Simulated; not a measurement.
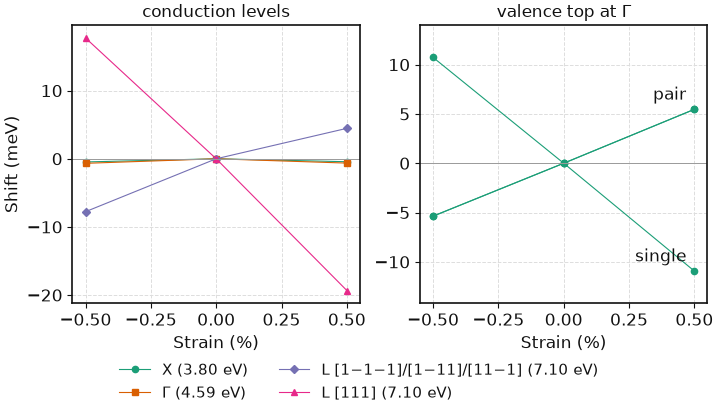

Shifts of the lowest conduction level at the points named, against the centre of the valence top at Γ (unstrained energies in the legend), and the splitting of that top about its centre. Directions are on the cubic axes.

System: rocksalt SrO, space group Fm-3m (No. 225), 2 atoms in the primitive cell, in a cell relaxed beforehand; cubic a = 5.161 Å. Here equal engineering shears of ±0.5 % are applied in xy, yz and zx, and the atoms are carried along without relaxing. Level of theory: r2SCAN, built-in PAW set, no spin polarisation, no spin-orbit coupling, 8×8×8 k mesh, 500 eV cutoff, fixed occupations.

Q: How fast does each conduction level move?

A: For each 1 % of strain: 0 meV at X, 0 meV at Γ, +12 meV at L [1−1−1]/[1−11]/[11−1] and −37 meV at L [111].

Q: What shear deformation potential follows for the L levels?

A: For the L levels, with εxy half the engineering shear γ, E[111] − E[others] = (8/3) Ξu εxy = (4/3) Ξu γ. The splitting is −49 meV for γ = 1 %, so Ξu = −3.7 eV.

Q: How does the valence top split?

A: The threefold valence top splits at 33 meV for each 1 % of strain; at positive shear the single level lies below the pair.

The PAW data sets were made with another functional. LDA, GGA and most meta-GGA functionals understate gaps. Spin-orbit coupling, left out here, splits this threefold top even without strain.

Time and hardware: 3 timed runs behind this (inputs of 2 atoms) needed 2.1 to 6.4 s of wall time each, on one thread of Intel Xeon 6975P-C (Granite Rapids). Launch command: `dft run input.yaml --threads 1 --pin off --max-ram 3072MiB --backend cpu --events-out ev --progress --plain --runs-dir out`. The hosts were shared, and the program was a development build.
